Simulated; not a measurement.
# Single-point calculation of InI$_{3}$

The run: single-point calculation of InI$_{3}$, SMILES [I][In]([I])[I]. Method and program: RHF-CCSD(T), frozen core/def2-SVP.

The geometry comes from this level: PBE0-D4/def2-TZVP.

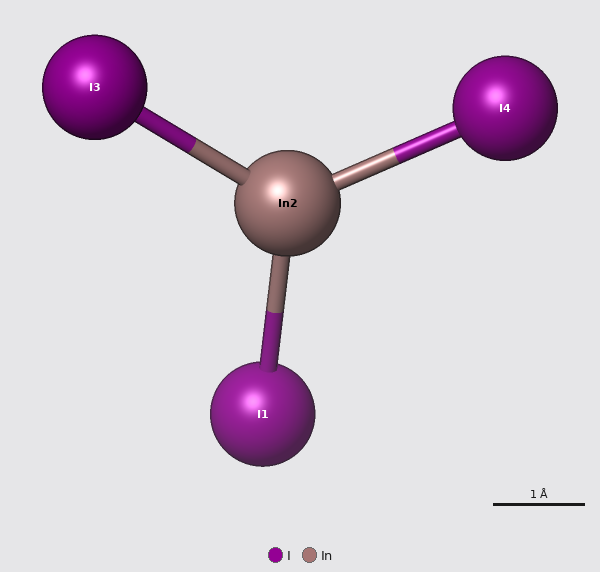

Figure 1. The structure as given in the input (ball-and-stick view, seen at an oblique angle; atoms are numbered from 1 in the order of the input). Sticks mark near contacts. Bond lengths as drawn: I–In 2.64 Å.

### Results in brief

| quantity | value |
| --- | --- |
| outcome | converged |
| total energy | −29383.1290 eV |
| mean-field energy | −29370.5839 eV |
| CCSD correlation | −12.2093 eV |
| (T) correction | −0.3357 eV |
| T1 diagnostic | 0.008 |
| SCF solution under orbital rotations | stable |
| hardware | 4 threads of Intel Xeon @ 2.70GHz, 180 GiB of memory available, shared host |
| wall time | 13 s (CPU time 39 s) |
| peak memory | 0.61 GiB |

### Input
```yaml
crystal:
  periodic: [false, false, false]
  atoms:
    - {symbol: I, position_ang: [-0.235819, 0.381793, 2.590381]}
    - {symbol: In, position_ang: [0.013575, -0.015241, -0.005198]}
    - {symbol: I, position_ang: [1.264670, -2.159136, -0.896868]}
    - {symbol: I, position_ang: [-0.986926, 1.732285, -1.708616]}
basis:
  gaussian: {orbitals: def2-SVP}
correlation: {method: ccsd_t}
```

Run as:
```bash
dft run in.yaml --threads 4 --pin off --events-out ev --progress --plain --max-ram 10444MiB
```

### Output
```
Functional definition: HF
  name "HF"
  cite "Fock, Z. Phys. 61, 126 (1930) doi:10.1007/BF01340294"
  parent pbe
  exchange = exact_x
  correlation = 0
1341 factors; integrals over basis functions are off by at most 2.3e-4 eV
mean field evaluation 1: about -29369.2279 eV, gradient 1.7e1 eV
mean field evaluation 2: about -29369.3336 eV, gradient 1.7e1 eV
mean field evaluation 4: about -29370.5646 eV, gradient 1.2e0 eV
mean field evaluation 8: about -29370.5839 eV, gradient 5.1e-6 eV
mean field evaluation 16: about -29370.3968 eV, gradient 1.2e0 eV
mean field -29370.58391061 eV, -1079.3490506182 hartree, gradient 1.6e-6 eV, S^2 0.000000; 0 other end points of the search recorded, 0 dependent functions left out
16 core orbitals not correlated: weight in the atoms' cores, before any rotation towards them, 1.000 or more for the frozen orbitals, at most 0.000 for the correlated occupied ones
reference -29370.58391061 eV, -1079.3490506182 hartree; 32, 32 occupied and 56, 56 virtual orbitals, 1341 factors
second order -11.59957255 eV of doubles, -0.00000000 eV of singles
cycle   1  -11.93509751 eV  change   -3.4e-1 eV  update   8.4e-2
cycle   2  -12.17034919 eV  change   -2.4e-1 eV  update   2.4e-2
cycle   3  -12.21511921 eV  change   -4.5e-2 eV  update   1.3e-2
cycle   4  -12.21045965 eV  change    4.7e-3 eV  update   3.1e-3
cycle   5  -12.20941302 eV  change    1.0e-3 eV  update   1.1e-3
cycle   6  -12.20932500 eV  change    8.8e-5 eV  update   3.0e-4
cycle   7  -12.20931011 eV  change    1.5e-5 eV  update   9.0e-5
cycle   8  -12.20933333 eV  change   -2.3e-5 eV  update   2.9e-5
```

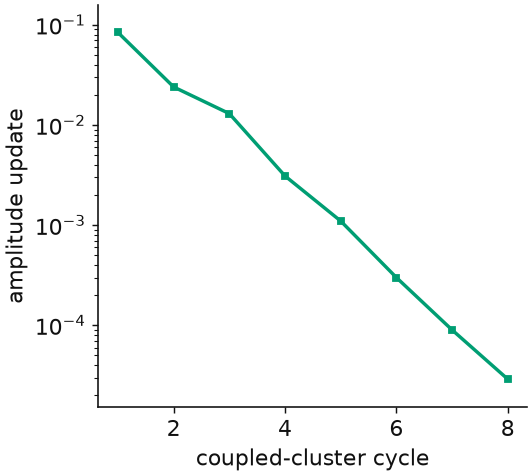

Figure 2. Convergence of the coupled-cluster equations: amplitude update against the coupled-cluster cycle. The residual falls at every step.

```
perturbative correction -0.33571616 eV, -0.0123373413 hartree
Total energy: -29383.12896010 eV, -1079.8100726837 hartree
```
